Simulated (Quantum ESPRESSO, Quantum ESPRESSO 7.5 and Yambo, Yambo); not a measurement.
**WSeS (2H monolayer (Janus)): G0W0 with and without spin-orbit coupling**

Aim: spinor G0W0 for WSeS (2H monolayer (Janus)) beside the scalar-relativistic result.

Main program and level: Quantum ESPRESSO 7.5 and Yambo 5.3.0; PBE and many-body steps on it, plane waves.

**Experimental background.**

- Gap 1.84 eV: optical gap, neutral exciton emission from PL; photoluminescence; 300 K; monolayer (non-encapsulated monolayer on SiO2/Si) (“The Defects Genome of 2D Janus Transition Metal Dichalcogenides”, 2024, arxiv:2403.06165).

## Step 1: Starting point

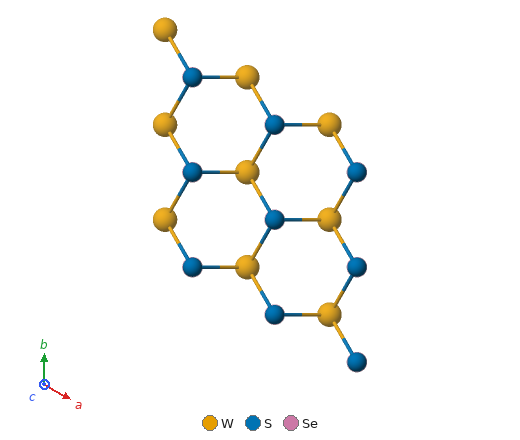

The starting structure, seen from above (tungsten orange, sulfur blue, selenium pink). 3×3×1 cells are drawn.

The cell holds 3 atoms: 1 W, 1 S and 1 Se. Cell: a = 3.253 Å, b = 3.253 Å, c = 16.000 Å, α = 90.0°, β = 90.0°, γ = 120.0°. Vacuum lies along c.

As a file:

```cif
data_structure
_symmetry_space_group_name_H-M 'P 1'
_symmetry_Int_Tables_number 1
_cell_length_a 3.2527
_cell_length_b 3.2527
_cell_length_c 16.0000
_cell_angle_alpha 90.000
_cell_angle_beta 90.000
_cell_angle_gamma 120.000
_cell_volume 146.60
loop_
_atom_site_label
_atom_site_type_symbol
_atom_site_fract_x
_atom_site_fract_y
_atom_site_fract_z
_atom_site_occupancy
W1 W 0.33333 0.66667 0.50369 1
S2 S 0.66667 0.33333 0.59974 1
Se3 Se 0.66667 0.33333 0.39657 1
```

The structure was relaxed with PBE. The runs that relaxed it are not among those shown. Spin-orbit coupling is left out unless a step names it.

## Step 2: Empty states on the mesh, 6×6×1 mesh, 101 bands

This step: Quantum ESPRESSO 7.5; DFT, PBE, plane waves, norm-conserving pseudopotentials.

The sums over transitions need many empty states on a uniform mesh; this step solves for them.

pw.in

```
&control
  calculation = 'nscf'
  prefix = 'x'
  outdir = 'o'
  pseudo_dir = 'pseudo'
/
&system
  ibrav = 0
  nat = 3
  ntyp = 3
  ecutwfc = 104.0
  nbnd = 101
  force_symmorphic = .true.
/
&electrons
  conv_thr = 1e-9
  electron_maxstep = 80
  diago_full_acc = .true.
  diago_thr_init = 5e-6
/
ATOMIC_SPECIES
  W 183.84 W.upf
  S 32.06 S.upf
  Se 78.971 Se.upf
CELL_PARAMETERS angstrom
  3.2527335269 -0.0000000002 0.0000000000
  -1.6263667633 2.8169498662 0.0000000000
  0.0000000000 0.0000000000 16.0000000000
ATOMIC_POSITIONS crystal
  W 0.3333333333 0.6666666667 0.5036869203
  S 0.6666666667 0.3333333333 0.5997416286
  Se 0.6666666667 0.3333333333 0.3965714510
K_POINTS automatic
  6 6 1 0 0 0
```

The run is started by

```
$ OMP_NUM_THREADS=1 mpirun -n 4 pw.x -nk 4 -in pw.in > pw.out
```

The log of the run:

```text
Program PWSCF v.7.5 starts

     This program is part of the open-source Quantum ESPRESSO suite
     for quantum simulation of materials; please cite
         "P. Giannozzi et al., J. Phys.:Condens. Matter 21 395502 (2009);
         "P. Giannozzi et al., J. Phys.:Condens. Matter 29 465901 (2017);
         "P. Giannozzi et al., J. Chem. Phys. 152 154105 (2020);
     in publications or presentations arising from this work. More details at

     Atomic positions and unit cell read from directory:
     o/x.save/

     Message from routine setup:
[...]
-206.3351-145.8337-145.8337-145.7891 -72.5153 -46.0289 -46.0251 -45.9916
[...]
32.1920  32.5612  33.3263  33.3459  34.0001  34.0636  34.0938  34.4376
    34.6101  35.1568  35.6022  35.8328  35.9567  36.6810  37.0337  37.1033
    37.4130  37.8279  38.1216  38.4557  38.8509

          k =-0.0000-0.5774 0.0000 ( 17688 PWs)   bands (ev):

     [... further k-points ...]

     highest occupied, lowest unoccupied level (ev):     1.5289    3.2240

     XML data file, pseudopotentials, collected wavefunctions

=------------------------------------------------------------------------------=
   JOB DONE.
=------------------------------------------------------------------------------=
```

Run time: 38 s. Hardware: 4 MPI ranks of Arm Neoverse V1, shared host; peak memory 0.99 GiB; 2.5 min of CPU time.

Numbers from this step:

```
gap                                                           : 1.695 eV
k of the valence top                                          : 0.3333, 0.3333, 0
k of the conduction bottom                                    : 0.3333, 0.3333, 0
least direct gap                                              : 1.695 eV
k points computed                                             : 7
lowest point of the top converged band, above the valence top : 35.49 eV
```

On this mesh the gap is 1.695 eV.

The density comes from a self-consistent run that is not shown.

## Step 3: Conversion and set-up

This step: Yambo 5.3.0; conversion and set-up on PBE, plane waves, norm-conserving pseudopotentials.

The states are converted to the many-body program's format and the q mesh is built.

The run is started by

```
$ (cd o/x.save; p2y > p2y.log; mv SAVE ../..); yambo > setup.log
```

The log of the run:

```text
 Yambo, version 5.3.0

 [02] CORE Variables Setup
 =========================

  [02.01] Unit cells
  ==================

  Cell kind             :  HCP
  Atoms in the cell     :  W  S  Se
  number of W  atoms    :  1
  number of S  atoms    :  1
  number of Se atoms    :  1

  List of atomic masses
  Mass of W     :  183.8400
  Mass of S     :  32.06000
  Mass of Se    :  78.97100

  List of atomic coordinates    : [cc]
  W1       : -0.11837E-09   3.5488       15.229      order 1
  S1       :   3.07339   1.77442  18.13356  order 2
[...]
BZ  Q-points                                      :   36

 K/Q-points units:
 rlu = crystal or reduced units; cc = cartesian coordinates; iku = interal k-units

 Q [1]          [rlu]:  0.000000  0.000000  0.000000
 Q [2]          [rlu]: -0.21160E-16  0.16667       0.0000
 Q [3]          [rlu]: -0.42320E-16  0.33333       0.0000
 Q [4]          [rlu]:  0.63480E-16 -0.50000       0.0000
 Q [5]          [rlu]:  0.166667  0.166667  0.000000
 Q [6]          [rlu]:  0.166667  0.333333  0.000000
 Q [7]          [rlu]:  0.333333  0.333333  0.000000

  [03.01] X indexes
  =================

   [03.01.01] Sigma indexes
   ========================

 [06] Game Over & Game summary
```

## Step 4: Scalar-relativistic

Now the one-shot GW correction: screening in the RPA, then the self-energy of the levels asked for.

This step: G0W0 on PBE, plane waves, norm-conserving pseudopotentials.

gw1.in

```
HF_and_locXC
gw0
dyson
ppa
em1d
rim_cut
rim_w
RandQpts= 3000000
RandGvec= 100 RL
CUTGeo= "slab z"
RandGvecW= 9 RL
EXXRLvcs= 104 Ry
VXCRLvcs= 416 Ry
Chimod= "HARTREE"
% BndsRnXp
 1 | 101 |
%
NGsBlkXp= 8 Ry
% LongDrXp
 1 | 1 | 0 |
%
% GbndRnge
 1 | 101 |
%
DysSolver= "n"
ExtendOut
PPAPntXp= 27.21138 eV
% QPkrange
 7 | 7 | 21 | 24 |
 1 | 1 | 21 | 24 |
%
```

The run is started by

```
$ OMP_NUM_THREADS=1 mpirun -n 4 yambo -F gw1.in -J gw1 -C gw1 > gw1.log
```

The log of the run:

```text
 Yambo, version 5.3.0

 [02] CORE Variables Setup
 =========================

  [... cell, symmetries and grids as in the set-up ...]

  [02.05] Energies & Occupations
  ==============================

  [X] === General ===
  [X] Electronic Temperature                        :  0.000000  0.000000 [eV K]
  [X] Bosonic    Temperature                        :  0.000000  0.000000 [eV K]
  [X] Finite Temperature mode                       : no
  [X] El. density                                   :  0.30013E+24 [cm-3]
  [X] Fermi Level                                   :  1.528942 [eV]

  [X] === Gaps and Widths ===
  [X] Conduction Band Min                           :  1.695091 [eV]
  [X] Valence Band Max                              :  0.000000 [eV]
  [X] Filled Bands                                  :  22
  [X] Empty Bands                                   :   23  101
  [X] Direct Gap                                    :  1.695091 [eV]
  [X] Direct Gap localized at k                     :   7
  [X] Indirect Gap                                  :  1.695091 [eV]
  [X] Indirect Gap between kpts                     :   7   7
  [X] Last valence band width                       :  1.114507 [eV]
  [X] 1st conduction band width                     :  1.200672 [eV]

 [03] Transferred momenta grid and indexing
 ==========================================

 IBZ Q-points                                      :   7
 BZ  Q-points                                      :   36

 K/Q-points units:
 rlu = crystal or reduced units; cc = cartesian coordinates; iku = interal k-units

 Q [1]          [rlu]:  0.000000  0.000000  0.000000
 Q [2]          [rlu]: -0.21160E-16  0.16667       0.0000
 Q [3]          [rlu]: -0.42320E-16  0.33333       0.0000
 Q [4]          [rlu]:  0.63480E-16 -0.50000       0.0000
 Q [5]          [rlu]:  0.166667  0.166667  0.000000
 Q [6]          [rlu]:  0.166667  0.333333  0.000000
 Q [7]          [rlu]:  0.333333  0.333333  0.000000

 [04] Coloumb potential Random Integration (RIM)
 ===============================================

 Performing RIM of v_slab

  [04.01] RIM initialization
  ==========================

  * Diagonal components only detected *

  8 x (sBL volume)        :  0.055716 [a.u.]
  sBZ random points       :  3000000
  Points outside the sBZ  :  24001124
  RL volume               :  0.250724 [a.u.]
  Integrated volume       :  0.250712 [a.u.]

  [04.02] RIM integrals
  =====================

  Gamma point sphere radius             :  0.046191 [a.u.]
  Points outside the sphere             :  2398760
  [Int_sBZ(q=0) 1/q^2]*(Vol_sBZ)^(-1/3) =:  7.607695
                                 should be <:  7.795600

  Summary of Coulomb integrals for non-metallic bands |Q|[au] RIM/Bare

  Q [1] 0.100000E-4 0.975896 * Q [2] 0.196721 1.061107
  Q [5] 0.340731 1.039450 * Q [3] 0.393442 1.032006
  Q [6] 0.520475 1.019573 * Q [4] 0.590163 1.015582
  Q [7] 0.681461 1.011505
  Non-periodic chartesian directions : none
  Optical renormalization            :  30.23562 [au]
  Polarizability dimension           : length

 [05] Coloumb potential CutOffslab
 =================================

 Cut directionsZ
 Slab Cutoff:Z
 Symmetry test passed : yes

 [06] Dipoles
 ============

  [06.01] Setup: observables and procedures
  =========================================

  [WARNING] [x,Vnl] slows the Dipoles computation. To neglect it rename the ns.kb_pp file

 [07] Dynamic Dielectric Matrix (PPA)
 ====================================

 [WR./gw1//ndb.pp]---------------------------------------------------------------
  Brillouin Zone Q/K grids (IBZ/BZ)                :    7   36    7   36
  RL vectors                                       :  21345 [WF]
  Coulomb cutoff potential                         : slab z
  Electronic Temperature                           :  0.000000 [K]
  Bosonic    Temperature                           :  0.000000 [K]
  PPA    diel. fun.  energies                      : Perdew, Burke & Ernzerhof(X)+Perdew, Burke & Ernzerhof(C)
[...]
E_xc :  -70.36478 [Ry]

  Local XC kind (lXC) : Perdew, Burke & Ernzerhof(X)+Perdew, Burke & Ernzerhof(C)
  Non-Local XC kind (nlXC) : Hartree-Fock

  Corrections @ K [1] :  [eV]
 <21|nlXC|21> = -17.33948 -0.12410E-16 <21|lXC|21> = -15.92001  0.18882E-15
 <22|nlXC|22> = -15.21310 -0.24951E-17 <22|lXC|22> = -14.41395  0.37763E-15
 <23|nlXC|23> = -10.69936  0.50585E-17 <23|lXC|23> = -15.24514  0.18882E-15
 <24|nlXC|24> = -10.69935 -0.13705E-18 <24|lXC|24> = -15.24514  0.000000

  Corrections @ K [7] :  [eV]
 <21|nlXC|21> = -17.50769  0.43284E-17 <21|lXC|21> = -14.55877  0.94408E-16
 <22|nlXC|22> = -15.59302  0.64060E-17 <22|lXC|22> = -15.22409  0.18882E-15
 <23|nlXC|23> = -11.97245  0.12083E-17 <23|lXC|23> = -16.25804  0.18882E-15
 <24|nlXC|24> = -9.576207 -0.97816E-18 <24|lXC|24> = -14.44133  0.000000

  [08.01] Hartree-Fock occupations report
  =======================================

  [Hartree-Fock] === General ===
  [Hartree-Fock] Electronic Temperature             :  0.000000  0.000000 [eV K]
  [Hartree-Fock] Bosonic    Temperature             :  0.000000  0.000000 [eV K]
  [Hartree-Fock] Finite Temperature mode            : no
  [Hartree-Fock] El. density                        :  0.30013E+24 [cm-3]
  [Hartree-Fock] Fermi Level                        :  1.528942 [eV]

  [Hartree-Fock] === Gaps and Widths ===
  [Hartree-Fock] Conduction Band Min                :  1.817156 [eV]
  [Hartree-Fock] Valence Band Max                   : -0.345803 [eV]
  [Hartree-Fock] Filled Bands                       :  22
  [Hartree-Fock] Empty Bands                        :   23  101
  [Hartree-Fock] Direct Gap                         :  2.519171 [eV]
  [Hartree-Fock] Direct Gap localized at k          :   5
  [Hartree-Fock] Indirect Gap                       :  2.162959 [eV]
  [Hartree-Fock] Indirect Gap between kpts          :   2   5
  [Hartree-Fock] Last valence band width            :  0.768705 [eV]
  [Hartree-Fock] 1st conduction band width          :  5.624384 [eV]

 [09] Dyson equation: Newton solver
 ==================================

  [09.01] RIM-W interpolation
  ===========================

  [WARNING] RIM-W works only for 2D semiconductors with slab cutoff
  Found compatible q grid: 2D
  q_min[ 1 ]:  0.16667      0.13640E-11   0.0000     [rlu]
   0.166667  0.083333  0.000000 [iku]
  q_min[ 2 ]:  0.21160E-16  0.16667       0.0000     [rlu]
   0.11833E-10  0.16667       0.0000     [iku]
  G-vectors :   9
  G-vectors loaded:   63
  Number of interpolated frequencies:  2

  Evaluating coefficients q = 0
  Evaluating coefficients q = 0

  [09.02] RIM-W integrals
  =======================

  8 x (sBL volume)        :  0.055716 [a.u.]
  sBZ random points       :  3000000
  Points outside the sBZ  :  24001124
  RL volume               :  0.250724 [a.u.]
  Integrated volume       :  0.250712 [a.u.]

  [09.03] RIM integrals
  =====================

  Comparison between head Wc = W - v averages: < Wc > [au] RIM-W/RIM

   < -Wc [Q = 1] > 0.416532E-1 0.603402E-4 * < -Wc [Q = 2] > 0.005379 0.005171
   < -Wc [Q = 3] > 0.939848E-3 0.921324E-3 * < -Wc [Q = 4] > 0.317494E-3 0.314119E-3
   < -Wc [Q = 5] > 0.001369 0.001335 * < -Wc [Q = 6] > 0.448316E-3 0.443173E-3
   < -Wc [Q = 7] > 0.214009E-3 0.212552E-3

  Comparison between head Wc = W - v averages: < Wc > [au] RIM-W/RIM

   < -Wc [G = 1,G`=0] > 0.416532E-1 0.603402E-4 * < -Wc [G = 2,G`=0] >-0.002782 0.000000
   < -Wc [G = 3,G`=0] >-0.002782 0.000000 * < -Wc [G = 4,G`=0] > 0.224192E-4  0.00000
   < -Wc [G = 5,G`=0] > 0.224212E-4  0.00000 * < -Wc [G = 6,G`=0] > 0.170468E-3  0.00000
   < -Wc [G = 7,G`=0] > 0.170468E-3  0.00000 * < -Wc [G = 8,G`=0] >-0.320456E-4  0.00000
   < -Wc [G = 9,G`=0] >-0.320462E-4  0.00000

 [10] G0W0 (W PPA)
 =================

 [  GW  ] Bands range     :    1  101
 [GW/PPA] G damping       :  0.100000 [eV]

 QP @ state[ 1 ] K range:  1  1
 QP @ state[ 1 ] b range:  21  24
 QP @ state[ 2 ] K range:   7   7
 QP @ state[ 2 ] b range:  21  24

  Sc/G bands                                       :    1  101
  Sc/G damping                                     :  0.100000 ev
  Sc bands terminator                              : no
  Sx RL components                                 :  17607

  QP @ state[ 1 ] K range                          :  1  1
  QP @ state[ 1 ] b range                          :  21  24
  QP @ state[ 2 ] K range                          :   7   7
  QP @ state[ 2 ] b range                          :  21  24
  GF energies kind                                 : Perdew, Burke & Ernzerhof(X)+Perdew, Burke & Ernzerhof(C)
  GF WF`s kind                                     : Perdew, Burke & Ernzerhof(X)+Perdew, Burke & Ernzerhof(C)
  Xs energies kind                                 : Perdew, Burke & Ernzerhof(X)+Perdew, Burke & Ernzerhof(C)
  Xs WF`s kind                                     : Perdew, Burke & Ernzerhof(X)+Perdew, Burke & Ernzerhof(C)

 [14] Game Over & Game summary
```

This step gave:

```yaml
g0w0_gap_on_the_points_computed: 2.657 eV
starting_gap_on_the_mesh: 1.695 eV
k_of_the_valence_top: 0.3333, 0.3333, 0
k_of_the_conduction_bottom: 0.3333, 0.3333, 0
least_direct_g0w0_gap_on_the_computed_points: 2.657 eV
z_at_the_valence_top: 0.7539
z_at_the_conduction_bottom: 0.7507
```

The gap on the mesh goes from 1.70 eV to 2.66 eV, a correction of +0.96 eV.

## Step 5: Empty states on the mesh, 6×6×1 mesh, 202 bands

This step: Quantum ESPRESSO 7.5; DFT, PBE with spin-orbit coupling, plane waves, norm-conserving pseudopotentials.

pw.in: that of step 2 with these lines changed.

```diff
@@ -11,4 +11,6 @@
   ecutwfc = 104.0
-  nbnd = 101
+  nbnd = 202
   force_symmorphic = .true.
+  noncolin = .true.
+  lspinorb = .true.
 /
```

The run is started by

```
$ OMP_NUM_THREADS=1 mpirun -n 4 pw.x -nk 4 -in pw.in > pw.out
```

The log of the run:

```text
[banner, memory and clock lines left out]
Program PWSCF v.7.5 starts

     Atomic positions and unit cell read from directory:
     o/x.save/

     Message from routine setup:
     using ibrav=0 with symmetry is DISCOURAGED, use correct ibrav instead

     G-vector sticks info

     bravais-lattice index     =            0
     lattice parameter (alat)  =       6.1468  a.u.
     unit-cell volume          =     989.3369 (a.u.)^3
     number of atoms/cell      =            3
     number of atomic types    =            3
     number of electrons       =        44.00
[...]
[... 14 further rows ...]
[...]
37.0228  37.0262

          k = 0.0000 0.3849 0.0000 ( 17727 PWs)   bands (ev):

  -206.2446-206.2446-149.7235-149.7235-143.8667-143.8667-143.8379-143.8379
[...]
13.6556  13.6910  14.7061  14.7165  15.0905  15.1149  15.2134  15.3033
     [... 14 further rows ...]
    37.4025  37.4276  37.8280  37.8300  38.1040  38.1372  38.4402  38.4710
    38.8351  38.8577

          k =-0.0000-0.5774 0.0000 ( 17688 PWs)   bands (ev):

     [... further k-points ...]

     highest occupied, lowest unoccupied level (ev):     1.7649    3.1936

     XML data file, pseudopotentials, collected wavefunctions
```

Wall time 3.7 min (4 MPI ranks); peak memory 2.8 GiB; 15 min of CPU time.

This step gave:

* gap: 1.429 eV
* k of the valence top: 0.3333, 0.3333, 0
* k of the conduction bottom: 0.3333, 0.3333, 0
* least direct gap: 1.429 eV
* k points computed: 7
* lowest point of the top converged band, above the valence top: 35.26 eV

On this mesh the gap is 1.429 eV.

The density comes from a self-consistent run that is not shown, made with spin-orbit coupling and fully relativistic files.

## Step 6: Conversion and set-up

This step: Yambo 5.3.0; conversion and set-up on PBE with spin-orbit coupling, plane waves, norm-conserving pseudopotentials.

The run is started by

```
$ (cd o/x.save; p2y > p2y.log; mv SAVE ../..); yambo > setup.log
```

The log of the run:

```text
 Yambo, version 5.3.0

 [02] CORE Variables Setup
 =========================

  [02.01] Unit cells
  ==================

  Cell kind             :  HCP
  Atoms in the cell     :  W  S  Se
  number of W  atoms    :  1
  number of S  atoms    :  1
  number of Se atoms    :  1

  List of atomic masses
  Mass of W     :  183.8400
  Mass of S     :  32.06000
  Mass of Se    :  78.97100

  List of atomic coordinates    : [cc]
  W1       : -0.11837E-09   3.5488       15.229      order 1
  S1       :   3.07339   1.77442  18.13356  order 2
[...]
BZ  Q-points                                      :   36

 K/Q-points units:
 rlu = crystal or reduced units; cc = cartesian coordinates; iku = interal k-units

 Q [1]          [rlu]:  0.000000  0.000000  0.000000
 Q [2]          [rlu]: -0.21160E-16  0.16667       0.0000
 Q [3]          [rlu]: -0.42320E-16  0.33333       0.0000
 Q [4]          [rlu]:  0.63480E-16 -0.50000       0.0000
 Q [5]          [rlu]:  0.166667  0.166667  0.000000
 Q [6]          [rlu]:  0.166667  0.333333  0.000000
 Q [7]          [rlu]:  0.333333  0.333333  0.000000

  [03.01] X indexes
  =================

   [03.01.01] Sigma indexes
   ========================

 [06] Game Over & Game summary
```

[end of part 1 of 2]

[Paths, hosts, dates, memory and timing lines, banners, echoed tables and standing remarks are left out of the program output.]

[Logs are printed without paths, hosts, clocks, repeated set-up lines and the standing remarks that a program may print on its own settings, such as how far it seeks lower states.]

[Runs of the session that timed out or met a known fault of the program may be left out.]

[Hosts, paths, dates, database ids (printed as entryN), source tags and the programs' standing remarks are cut or masked in the printed files.]
